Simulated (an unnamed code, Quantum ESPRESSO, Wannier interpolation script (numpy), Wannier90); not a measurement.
# CrTe: anomalous Hall and Nernst conductivities from Wannier functions, part 3 of 3

Wanted: a Wannier model of CrTe with spin–orbit coupling, checked against the run, and its Hall response.

Quantum ESPRESSO and Wannier90; PBE, plane waves, spinors with spin–orbit coupling; Wannier interpolation.

So far. Step 2 (Self-consistent run): The run ends ferromagnetic, in the typed pattern.

## (9) Sums over the zone

Level of this step: Wannier interpolation of PBE plane-wave DFT on spinors with spin-orbit coupling, PseudoDojo norm-conserving fully relativistic potentials; rigid bands, intrinsic parts; majority spin along the axis (Wannier interpolation script (numpy)).

Now the model is summed over the zone. Several meshes show the convergence; the finer ones use the symmetry of the state to skip equivalent points.

A script takes Wannier90's subspace and gauge as they are, with no iterations of its own, and reads the exact spin matrices. Pairs of states closer than 0.02 eV are damped in the spin and orbital sums (the key broadening serves the optics alone). Meshes are rounded to multiples of the Wannier mesh, and the results are averaged over the point group, which imposes its zeros and equalities. Vectors are given as (σ_yz, σ_zx, σ_xy). The axis is that of the majority spin, which the programs print as a positive magnetization (up less down electrons); the magnetic moment of electrons points against their spin, so papers that count along it give the other sign.

File berry.in:

```
seed = w
model = wannier90
reduce_mesh = true
fermi_energy = 13.69282
temperature = 300
threads = 16
electrons = 24
moments = -0.000 0.000 3.499  0.000 -0.000 3.499  -0.000 0.000 -0.081  -0.000 -0.000 -0.081
meshes = 24 24 18  56 56 42  84 84 63
outer_window = -0.24 23.73
frozen_window = -0.24 16.69
broadening = 0.05
plane = -0.5 -0.0 -0.5  1 0 0  0 0 1
plane_points = 61
node_window = 0.2
node_mesh = 10
```

Launch:

```sh
python berry.py berry.in
```

Output:

```text
Wannier interpolation of Berry-phase quantities

 bands 62, functions 40, k-points 48 (4 4 3), neighbours 8
 states in the outer window: 49 to 60; frozen: 34 to 37
 subspace: Omega_I = 57.8891 A^2 [...]; least singular value of the projections 2.14e-11; [...]; share on the trial orbitals 0.9368
 total spread 99.5016 A^2
   n      centre (A)                     spread (A^2)
   1   -0.0243    0.0032    0.0452     6.2409
   2   -0.2901    0.1092   -0.0552     9.6735
   3   -0.0002    0.0001    0.0000     0.8339
   4    0.0086   -0.0028    0.0011     2.1464
   5   -0.0001   -0.0001   -0.0001     0.8715
   6   -0.0045    0.0006    0.0001     1.3413
[...]
sums are averaged over 24 operations of the point group (12 with time reversal)
 Fermi level of the model for 24 electrons at 300 K: 13.6897 eV (-3 meV from the typed one)
 model ready after 3 s

 anomalous Hall conductivity at the Fermi level (S/cm)
   mesh            T = 0: yz          zx          xy    |  T: yz          zx          xy       seconds   points summed
   24   24   18          0.0         0.0       264.9  |         0.0         0.0       273.8       3.3     10368
   56   56   42          0.0         0.0       257.3  |         0.0         0.0       281.1       3.0      9216
   84   84   63          0.0         0.0      -268.3  |         0.0         0.0       191.2       7.5     25344
 mesh 24 24 18: spin Hall z:xy x:yz y:zx     -78.6      74.3     265.0; orbital     549.2     444.5     883.6; Nernst   0.000   0.000  -3.939
 mesh 56 56 42: spin Hall z:xy x:yz y:zx    -110.1      -0.7     302.6; orbital     550.4     456.7     893.4; Nernst   0.000   0.000  -4.135
 mesh 84 84 63: spin Hall z:xy x:yz y:zx    -102.7       1.0     297.2; orbital     548.9     455.5     890.2; Nernst   0.000   0.000  -3.867
 largest part removed by the averaging on the shifted mesh 24 24 18 (noise of model and mesh): ahc 31, shc 48, ohc 35

 at the Fermi level, T = 300 K: states below 24.000, density of states 2.417 /eV a cell
 anomalous Nernst conductivity yz zx xy (A/(m K)):     0.000     0.000    -3.867
 plasma energies xx yy zz (eV):    3.633    3.633    4.632
 spin moment of the model (muB):    0.000    0.000    7.431
 orbital moment about the atoms (muB):   0.0000   0.0000   0.0035
 spin Hall conductivity ((hbar/e) S/cm); rows current, columns field
   x         0.0        0.0        0.0
             0.0        0.0        1.0
             0.0     -297.2        0.0
   y         0.0        0.0       -1.0
             0.0        0.0        0.0
           297.2        0.0        0.0
   z         0.0     -102.7        0.0
           102.7        0.0        0.0
             0.0        0.0        0.0
 orbital (atom-centred) Hall conductivity ((hbar/e) S/cm); rows current, columns field
   x         0.0        0.0        0.0
             0.0        0.0      455.5
             0.0     -890.2        0.0
   y         0.0        0.0     -455.5
             0.0        0.0        0.0
           890.2        0.0        0.0
   z         0.0      548.9        0.0
          -548.9        0.0        0.0
             0.0        0.0        0.0
[...]
curvature map on 61 x 61 points: largest |Omega| x y z (A^2)      673.5      587.9      389.6

 touching points of neighbouring bands within 0.2 eV: 29 found (9 s; the search isn't exhaustive)
    k (fractional)              lower band  E-EF (eV)  Chern number
   0.3133   0.3297   0.0256       25      -0.001       +1
   0.4125  -0.3932   0.4383       24       0.124       +1
   0.4198  -0.3927  -0.4099       24       0.080       -1
  -0.1798   0.4273  -0.0005       24       0.198 line or unresolved
  -0.4203   0.3958   0.3921       24       0.029       -1
   0.3136   0.1051   0.0048       24      -0.155 line or unresolved
   0.1184   0.2922   0.0003       24      -0.067 line or unresolved
   0.2277   0.0877  -0.1739       24      -0.004 line or unresolved
   0.2868  -0.0443  -0.1687       24      -0.110       +1
  -0.4145   0.4709  -0.3971       24       0.080 line or unresolved
  -0.2602  -0.2704   0.0001       25       0.180 line or unresolved
  -0.0118   0.4067   0.3367       24      -0.124 line or unresolved
  -0.4000  -0.3995  -0.1274       24       0.061       +1
   0.4203  -0.0267  -0.4098       24       0.079 line or unresolved
   0.4867  -0.4969   0.4284       24       0.136       +1
  -0.0102   0.4056  -0.3361       24      -0.127       -1
   0.4190   0.0047   0.4422       24       0.143       -1
  -0.4228   0.0388   0.3883       24       0.049 line or unresolved
   0.2672  -0.0927   0.1806       24       0.112       +1
  -0.4150   0.0105   0.3693       24      -0.048 line or unresolved
   0.0853  -0.4374  -0.3285       24       0.052 line or unresolved
  -0.4180   0.0528  -0.4034       24       0.104 line or unresolved
   0.3727   0.3721   0.0005       24      -0.104 line or unresolved
   0.4490   0.4077  -0.1982       24       0.100       -1
  -0.3956   0.4229   0.4269       24       0.133       +1
  -0.1198   0.2415   0.2518       23      -0.173       +1
   0.0098  -0.3546  -0.4876       24       0.075       -1
   0.3414   0.0077  -0.4907       24       0.083       -1
   0.0091   0.3413  -0.4885       24       0.084       -1

 done after 32 s
```

Wall time 32 s (16 threads of Arm Neoverse V2, shared host); peak memory 0.41 GiB; 4.2 min of CPU time.

The model follows the run's bands within 1.5 eV of the Fermi energy to 46 meV r.m.s. and 269 meV at worst, inside the 50 and 400 meV that were set as limits.

On the meshes from coarse to fine the Hall conductivity along the spin axis at 300 K reads 274, 281 and 191 S/cm. The last step changes it by about 47 %, so the sum is not converged.

On the meshes from coarse to fine the spin Hall component z:xy at 300 K reads -79, -110 and -103 (hbar/e) S/cm. The last step changes it by about 7 %.

T = 300 K, mesh [84, 84, 63]. Table of anomalous Hall conductivity, xy by shift of the Fermi energy, zero at the neutral filling:

| shift of the Fermi energy (eV) | anomalous Hall conductivity, xy (S/cm) |
| --- | --- |
| -1.4 | -542 |
| -1.2 | -158 |
| -1.0 | -265 |
| -0.8 | -482 |
| -0.6 | -338 |
| -0.4 | -370 |
| -0.2 | -309 |
| 0.0 | 191 |
| 0.2 | 82 |
| 0.4 | -959 |
| 0.6 | -645 |
| 0.8 | -795 |
| 1.0 | -1368 |
| 1.2 | -570 |
| 1.4 | -381 |

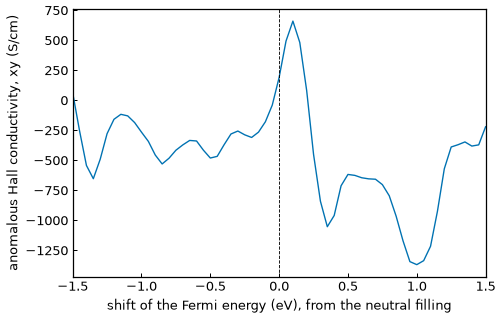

Anomalous Hall conductivity, xy against shift of the Fermi energy.

T = 300 K, mesh [84, 84, 63]. Spin Hall conductivity, z:xy against shift of the Fermi energy, zero at the neutral filling:

| shift of the Fermi energy (eV) | spin Hall conductivity, z:xy ((hbar/e) S/cm) |
| --- | --- |
| -1.50 | 277 |
| -1.25 | 312 |
| -1.00 | 214 |
| -0.75 | 296 |
| -0.50 | 279 |
| -0.25 | 218 |
| 0.00 | -103 |
| 0.25 | 139 |
| 0.50 | 260 |
| 0.75 | 255 |
| 1.00 | 132 |
| 1.25 | 148 |
| 1.50 | 110 |

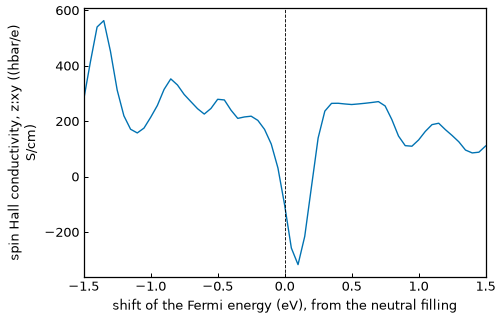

Spin Hall conductivity, z:xy against shift of the Fermi energy.

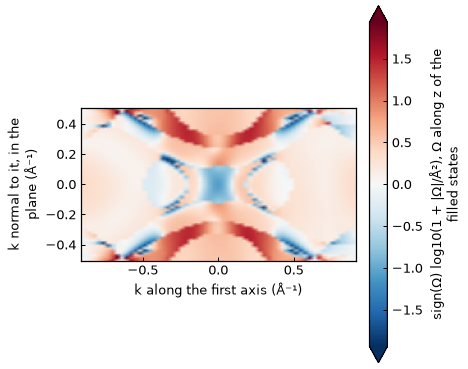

Sign(Ω) log10(1 + |Ω|/Å²), Ω along z of the filled states over k along [1.0, 0.0, 0.0] and k along [0.0, 0.0, 1.0].

Touching points found near the Fermi energy:

| k1 | k2 | k3 | lower band of the model | E - EF (eV) | Chern number (0: line or unresolved) |
| --- | --- | --- | --- | --- | --- |
| 0.3133 | 0.3297 | 0.0256 | 25 | -0.001 | 1 |
| 0.4125 | -0.3932 | 0.4383 | 24 | 0.124 | 1 |
| 0.4198 | -0.3927 | -0.4099 | 24 | 0.08 | -1 |
| -0.1798 | 0.4273 | -5.00e-4 | 24 | 0.198 | 0 |
| -0.4203 | 0.3958 | 0.3921 | 24 | 0.029 | -1 |
| 0.3136 | 0.1051 | 0.0048 | 24 | -0.155 | 0 |
| 0.1184 | 0.2922 | 3.00e-4 | 24 | -0.067 | 0 |
| 0.2277 | 0.0877 | -0.1739 | 24 | -0.004 | 0 |
| 0.2868 | -0.0443 | -0.1687 | 24 | -0.11 | 1 |
| -0.4145 | 0.4709 | -0.3971 | 24 | 0.08 | 0 |
| -0.2602 | -0.2704 | 1.00e-4 | 25 | 0.18 | 0 |
| -0.0118 | 0.4067 | 0.3367 | 24 | -0.124 | 0 |
| -0.4 | -0.3995 | -0.1274 | 24 | 0.061 | 1 |
| 0.4203 | -0.0267 | -0.4098 | 24 | 0.079 | 0 |
| 0.4867 | -0.4969 | 0.4284 | 24 | 0.136 | 1 |
| -0.0102 | 0.4056 | -0.3361 | 24 | -0.127 | -1 |
| 0.419 | 0.0047 | 0.4422 | 24 | 0.143 | -1 |
| -0.4228 | 0.0388 | 0.3883 | 24 | 0.049 | 0 |
| 0.2672 | -0.0927 | 0.1806 | 24 | 0.112 | 1 |
| -0.415 | 0.0105 | 0.3693 | 24 | -0.048 | 0 |
| 0.0853 | -0.4374 | -0.3285 | 24 | 0.052 | 0 |
| -0.418 | 0.0528 | -0.4034 | 24 | 0.104 | 0 |
| 0.3727 | 0.3721 | 5.00e-4 | 24 | -0.104 | 0 |
| 0.449 | 0.4077 | -0.1982 | 24 | 0.1 | -1 |
| -0.3956 | 0.4229 | 0.4269 | 24 | 0.133 | 1 |
| -0.1198 | 0.2415 | 0.2518 | 23 | -0.173 | 1 |
| 0.0098 | -0.3546 | -0.4876 | 24 | 0.075 | -1 |
| 0.3414 | 0.0077 | -0.4907 | 24 | 0.083 | -1 |
| 0.0091 | 0.3413 | -0.4885 | 24 | 0.084 | -1 |

Lorentzian half width 0.05 eV; sound only where both levels lie in the frozen window. Interband conductivity against photon energy:

| photon energy (eV) | Re xx = Re yy (S/cm) | Re zz (S/cm) | Re xy (S/cm) | Im xy (S/cm) |
| --- | --- | --- | --- | --- |
| 0.000 | 1351 | 3250 | 202 | 0 |
| 0.500 | 2612 | 2069 | -384 | -47 |
| 1.000 | 2641 | 2022 | -85 | -131 |
| 1.500 | 2707 | 1264 | 59 | -109 |
| 2.000 | 2600 | 1250 | -75 | -17 |
| 2.500 | 3204 | 2215 | 25 | -65 |
| 3.000 | 3256 | 3758 | -28 | 132 |
| 3.500 | 3502 | 5487 | -198 | -11 |
| 4.000 | 4443 | 4884 | -155 | -196 |
| 4.500 | 6224 | 6857 | -3 | -15 |
| 5.000 | 6643 | 4557 | -140 | -204 |
| 5.500 | 5914 | 5114 | 35 | -47 |
| 6.000 | 5691 | 5482 | 92 | -198 |

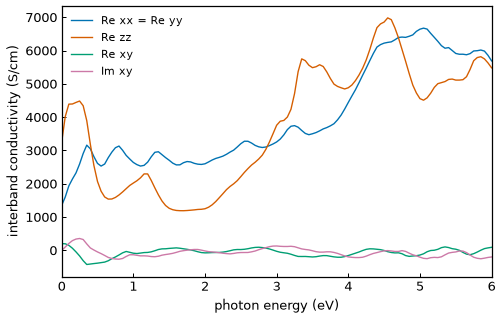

Interband conductivity against photon energy.

## (10) Spin Hall conductivity by postw90

postw90 gives one component by its own formula, as a check of size and sign.

File w.win:

```
(the same file with)
berry = true
berry_task = shc
shc_method = qiao
berry_kmesh = 40 40 30
shc_alpha = 3
shc_beta = 1
shc_gamma = 2
kubo_adpt_smr = false
kubo_smr_fixed_en_width = 0.05
fermi_energy_min = 12.6928
fermi_energy_max = 14.6928
fermi_energy_step = 0.1
```

Launch:

```sh
OMP_NUM_THREADS=1 mpirun -n 16 postw90.x w > shc.out
```

Output:

```text
[excerpt: banners, tables of k-points and intermediate centres left out]
                                    SYSTEM
                                    ------
                              Lattice Vectors (Ang)
                    a_1     3.981000   0.000000   0.000000
                    a_2    -1.990500   3.447647   0.000000
                    a_3     0.000000   0.000000   6.211000
                   Unit Cell Volume:      85.24649  (Ang^3)
                        Reciprocal-Space Vectors (Ang^-1)
                    b_1     1.578293   0.911228  -0.000000
                    b_2     0.000000   1.822456   0.000000
                    b_3     0.000000  -0.000000   1.011622
 *----------------------------------------------------------------------------*
 |   Site       Fractional Coordinate          Cartesian Coordinate (Ang)     |
 +----------------------------------------------------------------------------+
 | cr   1   0.00000   0.00000   0.00000   |    0.00000   0.00000   0.00000    |
 | cr   2   0.00000   0.00000   0.50000   |    0.00000   0.00000   3.10550    |
 | te   1   0.33333   0.66667   0.25000   |   -0.00000   2.29843   1.55275    |
 | te   2   0.66667   0.33333   0.75000   |    1.99050   1.14922   4.65825    |
 *----------------------------------------------------------------------------*
 *-------------------------------- POSTW90 -----------------------------------*
 |  Number of Wannier Functions               :                40             |
 |  Number of electrons per state             :                 1             |
 |  Scissor shift applied to conduction bands :             0.000             |
 |  Number of valence bands                   :       not defined             |
 |  Fermi energy     :      21 steps from   12.693 to   14.693 eV             |
[... cut ...]
 +----------------------------------------------------------------------------+
 | Completeness relation is fully satisfied [Eq. (B1), PRB 56, 12847 (1997)]  |
 +----------------------------------------------------------------------------+
 |                  b_k Vectors (Ang^-1) and Weights (Ang^2)                  |
 |                  ----------------------------------------                  |
 |            No.         b_k(x)      b_k(y)      b_k(z)        w_b           |
 |            ---        --------------------------------     --------        |
 +----------------------------------------------------------------------------+
 |                           b_k Directions (Ang^-1)                          |
 |                           -----------------------                          |
 |            No.           x           y           z                         |
 |            ---        --------------------------------                     |
 +----------------------------------------------------------------------------+
 Reading restart information from file w.chk :
 written on   at 22:05:39 ... done
 Reading overlaps from w.mmn in get_AA_R
 Reading spin matrices from w.spn in get_SS_R : Created
 Reading spin matrices from w.spn in get_SHC_R : Created
 Reading overlaps from w.mmn in get_SHC_R
 Properties calculated in module  b e r r y
   * Spin Hall Conductivity
     Qiao's SHC (Phys.Rev.B 98.214402)
     Fermi energy scan
 Calculation started
   k-points       wall      diff
 Interpolation grid: 40 40 30
 Using fixed smearing
       fixed smearing width    0.050 eV
 Output data files related to Spin Hall conductivity:
   * w-shc-fermiscan.dat
 All done: postw90 exiting
```

The component asked for, y:zx, has its spin off the axis of the moments.

T = 0 K, mesh [40, 40, 30]. Spin Hall conductivity, y:zx against shift of the Fermi energy, zero at the Fermi energy typed for the model:

| shift of the Fermi energy (eV) | spin Hall conductivity, y:zx ((hbar/e) S/cm) |
| --- | --- |
| -1.000 | -61.4 |
| -0.900 | -41.6 |
| -0.800 | -12.5 |
| -0.700 | -38.1 |
| -0.600 | -106 |
| -0.500 | -7.6 |
| -0.400 | -13.6 |
| -0.300 | -57.6 |
| -0.200 | 7.6 |
| -0.100 | 123 |
| 0.000 | 151 |
| 0.100 | -152 |
| 0.200 | -117 |
| 0.300 | -312 |
| 0.400 | -265 |
| 0.500 | -121 |
| 0.600 | -137 |
| 0.700 | -155 |
| 0.800 | -0.4 |
| 0.900 | 195 |
| 1.000 | 341 |

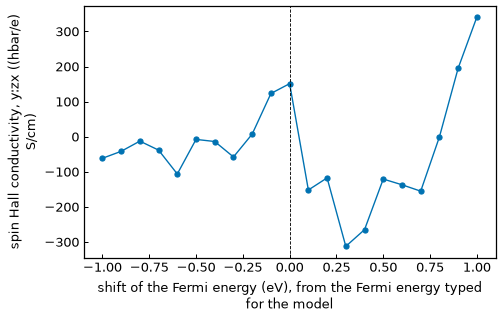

Spin Hall conductivity, y:zx, plotted against shift of the Fermi energy.

The scan is centred on the Fermi energy typed for the model. At zero temperature and on this coarse mesh it is a rough check: at zero shift it gives 151, and the dense sum at 300 K gave 297 for this component. The two also damp close pairs of states differently (0.05 and 0.02 eV), which matters where spin–orbit splittings are that small.

## (11) Outcome

| Item | Value |
| --- | --- |
| state | ferromagnetic |
| anomalous Hall conductivity at 300 K (yz, zx, xy) | 0, 0, 191 S/cm |
| anomalous Nernst conductivity at 300 K | 0, 0, -3.9 A/(m K), in doubt |
| spin Hall conductivity z:xy (spin:current,field) at 300 K | -103 (hbar/e) S/cm |
| Wannier functions | 40, miss along the path 46 meV r.m.s. near the Fermi energy |

**Reading.** At 300 K the intrinsic Hall conductivity along the spin axis is 191 S/cm (in doubt, see below). The spin Hall conductivity z:xy is -103 (hbar/e) S/cm (in doubt, see below). Within ±1.0 eV this spin Hall component is largest in size, about 353, with the Fermi energy shifted by -0.85 eV, and it changes sign in that range; away from zero shift the mesh wasn't checked. In doubt: the Hall value (not converged in the mesh; a trial orbital is missing at some k-point), the Nernst value (on a common mesh the model from a second program gives -2.1 against -3.87 for one component; a trial orbital is missing at some k-point) and the spin Hall value (on a common mesh the model from a second program gives -36.8 against -103 for one component; a trial orbital is missing at some k-point). A shift of the Fermi energy by ±0.1 eV moves the largest component between -179 and 660 S/cm, so doping, disorder or another functional can change it much. The curve is so steep there that the model's miss of 46 meV alone stands for about 248 S/cm. The curvature is concentrated in small spots (up to 390 Å² on the map), which is why the sums need dense meshes. The search found 16 touching points with a Chern number within 0.2 eV of the Fermi energy; their charges sum to +0. In the results only the spin Hall component with the spin along the moments is given; where spin–orbit splittings are small, it also hangs on the damping of close pairs (0.02 eV here). Only the intrinsic part is computed; wherever there are carriers, scattering adds side-jump and skew parts of either sign. The typed magnetic state was kept; it was not shown to be the lowest, and a real sample may order otherwise.

[Logs and program files are shortened in this print: banners, set-up blocks, solver, clock and traceback lines can be left out without a mark of their own.]

[Logs are printed without paths, hosts, clocks, repeated set-up lines and the standing remarks that a program may print on its own settings, such as how far it seeks lower states.]

[Hosts, paths, dates, database ids (printed as entryN), source tags and the programs' standing remarks are cut or masked in the printed files.]

[Where a cell is said to come from a database of computed structures, the database is the Materials Project.]

[Lattice constants of own cells that a recipe calls measured were typed without a cited source.]

[This study's Quantum ESPRESSO runs used version 7.5.]
